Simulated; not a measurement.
# FeSb (P6_3/mmc): relaxation of cell and ions

What cell does FeSb (P6_3/mmc) relax to? Wanted for FeSb (P6_3/mmc): a relaxation of cell and ions.

The COD entry's cell or inner coordinates are ideal or old and differ from later refinements, so a difference from it is no clean test against experiment.

Computed with an electronic-structure code through its Python package. Level of theory: DFT PBEsol, plane waves, PAW.

### Step 1. The structure

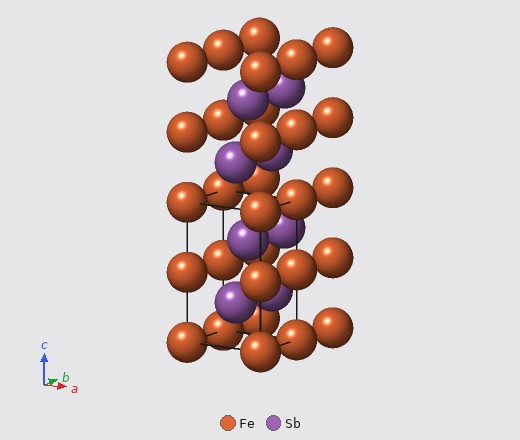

The starting structure, viewed slightly off an axis; iron orange, antimony purple. 1×2×2 cells are drawn. Atoms on cell faces are repeated.

The script holds or builds the structure itself.

### Step 2. The code

Input file vcrelax_fesb.py:

```python
from dataclasses import dataclass
import warnings

import dft as az
import numpy as np


@dataclass(frozen=True)
class Options:
    functional: str = "pbesol"
    mesh: tuple[int, ...] = (7, 7, 5)
    filling: str = "fermi_dirac"
    width_ev: float = 0.1
    fmax: float = 0.02


settings = Options()

def edges_and_angles(cell):
    cell = np.asarray(cell)
    a, b, c = np.linalg.norm(cell, axis=1)
    cosines = cell[1] @ cell[2] / (b * c), cell[0] @ cell[2] / (a * c), cell[0] @ cell[1] / (a * b)
    return (a, b, c, *np.degrees(np.arccos(cosines)))

warnings.simplefilter("ignore", az.DeckWarning)

vectors = np.array([
    [4.06, 0.0, 0.0],
    [-2.03, 3.516063, 0.0],
    [0.0, 0.0, 5.13],
])
system = (
    az.Lattice.of(vectors)
    .atom("Fe", (0.0, 0.0, 0.0))
    .atom("Fe", (0.0, 0.0, 0.5))
    .atom("Sb", (1 / 3, 2 / 3, 0.25))
    .atom("Sb", (2 / 3, 1 / 3, 0.75))
    .moments(Fe=3.5)
)

base = system.calculation()
base = base.functional(settings.functional).pseudopotentials("paw")
base = base.kpoints(*settings.mesh).occupations(settings.filling, width=settings.width_ev)
base = base.spin("collinear")
base = base.relax(force_tolerance=settings.fmax, pressure=-2, stress_tolerance=0.05).density_of_states(energy_step=0.1, method="smearing", broadening_width=0.15, projected=True)
steps = []


def collect(event):
    if event["event"] == "relax_step":
        steps.append(event["data"])


result = base.session().plan().execute(on_event=collect)
rep = result.report
print("step   energy (eV)     max comp. (eV/A)   P (GPa)  SCF")
for s in steps:
    print(f"{s['step']:4d} {s['lagrangian_ev']:15.5f} {s['allowed_force_max_ev_ang']:12.4f} {s['pressure_gpa']:10.3f} {s['n_scf']:5d}")

first, last = steps[0], steps[-1]
symbols = [site.symbol for site in result.lattice.sites]
print(f"energy gained {first['lagrangian_ev'] - last['lagrangian_ev']:.4f} eV in {len(steps) - 1} steps")
for label, vectors in (("before", first["cell_ang"]), ("after", result.lattice.cell_ang)):
    print(label, "a b c (A) {:.4f} {:.4f} {:.4f}  angles {:.2f} {:.2f} {:.2f}".format(*edges_and_angles(vectors)), f" V = {abs(np.linalg.det(vectors)):.3f} A^3")
print("final stress xx yy zz (GPa, compression positive):", np.round(np.diag(rep["stress_gpa"]), 3) + 0.0)

change = np.array(last["positions_ang"]) @ np.linalg.inv(last["cell_ang"]) - np.array(first["positions_ang"]) @ np.linalg.inv(first["cell_ang"])
moved = np.linalg.norm(change @ np.array(last["cell_ang"]), axis=1)
print("displacement within the cell, strain taken out (A):", " ".join(f"{s}:{d:.3f}" for s, d in zip(symbols, moved)))

print("relaxed fractional positions")
for site in result.lattice.sites:
    print(f"  {site.symbol:2s}", " ".join(f"{v % 1:8.5f}" for v in np.round(site.position_frac, 5)))

n_atoms = len(rep["lattice"]["sites"])
print("F =", round(rep["free_energy_ev"], 4), "eV for", n_atoms, "atoms")
print("E(sigma -> 0) =", round(rep["energy_sigma0_ev"], 4), "eV, TS =", round(rep["entropy_ts_ev"], 5), "eV")
print("closed by", rep["closed_by"], "after", rep["n_iterations"], "iterations")

dos = result.density_of_states()
energy = np.asarray(dos.energies_ev) - dos.fermi_ev
window = (energy > -10) & (energy < 3)
for index, site in enumerate(result.projected_density_of_states().sites):
    for shell in site.shells:
        if shell.l == 2:
            g = sum(np.sum(part.g_bin_mean_per_ev, axis=0) for part in shell.curves)[window]
            if g.sum() > 1e-6:
                centre = (g * energy[window]).sum() / g.sum()
                width = np.sqrt((g * (energy[window] - centre) ** 2).sum() / g.sum())
                print(f"site {index} {site.species} {shell.label}: centre {centre:.3f} eV, rms width {width:.3f} eV")
```

### Step 3. The run

Run with:

```
python vcrelax_fesb.py
```

The program printed:

```text
step   energy (eV)     max comp. (eV/A)   P (GPa)  SCF
   1    -21713.85855       0.0000     -8.664    15
   2    -21714.05450       0.0000     -0.666    11
   3    -21714.04579       0.0000     -2.287    10
   4    -21714.04795       0.0000     -2.015     7
   5    -21714.04578       0.0000     -2.006    10
energy gained 0.1872 eV in 4 steps
before a b c (A) 4.0600 4.0600 5.1300  angles 90.00 90.00 120.00  V = 73.232 A^3
after a b c (A) 3.9787 3.9787 4.9684  angles 90.00 90.00 120.00  V = 68.114 A^3
final stress xx yy zz (GPa, compression positive): [-1.992 -1.992 -2.035]
displacement within the cell, strain taken out (A): Fe:0.000 Fe:0.000 Sb:0.000 Sb:0.000
relaxed fractional positions
  Fe  0.00000  0.00000  0.00000
  Fe  0.00000  0.00000  0.50000
  Sb  0.33333  0.66667  0.25000
  Sb  0.66667  0.33333  0.75000
F = -21714.0458 eV for 4 atoms
E(sigma -> 0) = -21713.9833 eV, TS = 0.12492 eV
closed by deck_thresholds after 10 iterations
site 0 Fe 3D: centre -1.158 eV, rms width 1.810 eV
site 1 Fe 3D: centre -1.158 eV, rms width 1.810 eV
site 2 Sb 4D: centre -2.200 eV, rms width 2.463 eV
site 3 Sb 4D: centre -2.200 eV, rms width 2.463 eV
```

Run time: 51 s. Hardware: 1 thread of Arm Neoverse V2, shared host; peak memory 0.52 GiB.

### Step 4. Size and end state of the run

From the engine's report, whether the script printed it or not:

```csv
item,value
SCF cycles in all,53
k-points solved,24
plane waves,1373
bands,42
valence electrons,62
free energy (eV),-21714.04578
Fermi level (eV),15.420
pressure (GPa; positive when compressed),-2.01
```

### Step 5. How the relaxation went

Step by step:

| step | E - E(step 1) (eV/cell) | largest force component (eV/Å) | pressure (GPa) | volume (Å³) |
| --- | --- | --- | --- | --- |
| 1 | 0.0000 | 0.0000 | -8.66 | 73.23 |
| 2 | -0.1960 | 0.0000 | -0.67 | 67.33 |
| 3 | -0.1872 | 0.0000 | -2.29 | 68.27 |
| 4 | -0.1894 | 0.0000 | -2.01 | 68.11 |
| 5 | -0.1872 | 0.0000 | -2.01 | 68.11 |

Step 1 is the start. Step 5 repeats the geometry before it on a plane-wave basis chosen anew for that cell, so its energy need not be comparable with the rows above.

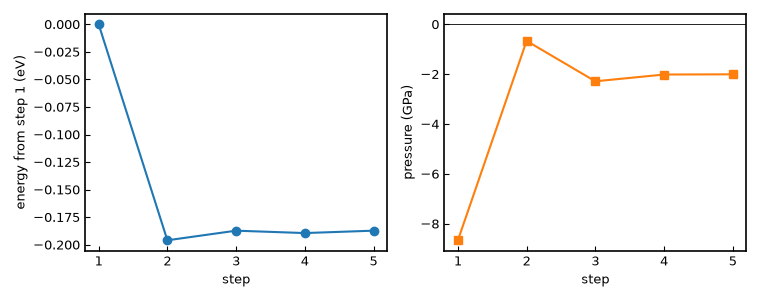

Energy and pressure along the relaxation.

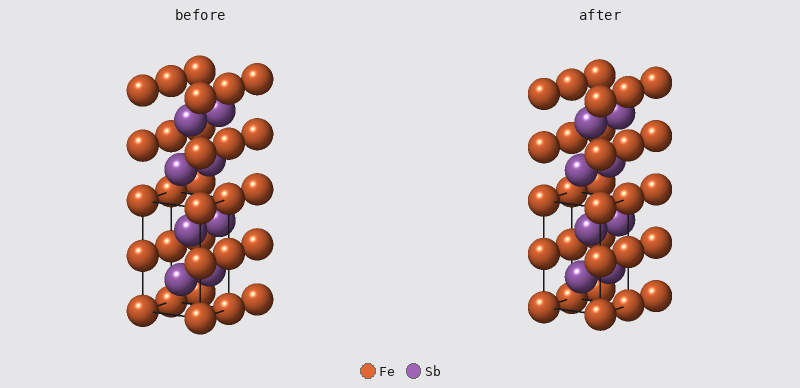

The structure before (left) and after (right) the relaxation, drawn at the same scale.

«Before» is this run's own start.

|  | before | after | change |
| --- | --- | --- | --- |
| a (Å) | 4.060 | 3.979 | -2.0 % |
| b (Å) | 4.060 | 3.979 | -2.0 % |
| c (Å) | 5.130 | 4.968 | -3.1 % |
| volume (Å³/atom) | 18.31 | 17.03 | -7.0 % |
| shortest distance (Å) | 2.565 | 2.484 | -3.1 % |
| space group (0.01 Å) | P6_3/mmc | P6_3/mmc | same |

The run keeps the 24 symmetry operations of the start, so it could not have lowered the symmetry.

Under a set pressure the enthalpy E + pV is minimised, so E itself may rise.

### Step 6. Summary of results

| quantity | value |
| --- | --- |
| free energy | -21714.0458 eV (-5428.5114 eV/atom) |
| moment, net / absolute | 2.47 / 2.95 μB per cell |
| moves of the relaxation | 3 |
| last largest force component | 0.0000 eV/Å |
| relaxed conventional cell | a = 3.979 Å, b = 3.979 Å, c = 4.968 Å, α = 90.00°, β = 90.00°, γ = 120.00° |
| space group at the end | P6_3/mmc |

The volume shrank by 7.0 % over 3 moves under the -2 GPa asked, and the space group stayed P6_3/mmc. Forces vanish by symmetry, so the ions can't move, and the end may be a saddle. Part of the cell is held or a pressure is applied, so the end point needn't be the zero-pressure lattice. At a fixed pressure a relaxation lowers the enthalpy F + PV, while F alone can rise. The mesh is modest for a metal, so energies can be off by several to tens of meV an atom and pressures by half a GPa or more; differences at equal mesh fare better. Projections exist only for the shells that the potentials hold, some of them semicore, and samples at single energies can miss narrow peaks. Energies along a relaxation are free energies. Rows at an unchanged volume are solved on a plane-wave basis chosen afresh for that cell, so the energy jumps there and such rows are no steps of the walk. Of the deposited cell: the entry's cell lengths or inner coordinates differ somewhat from later room-temperature determinations. Symmetry holds the cell in this phase, whether or not it is the stable one at this pressure. The computed bands are complete only to about 6.5 eV above the Fermi level; beyond that the density of states is undercounted. A band centre counts only the states inside the window taken.
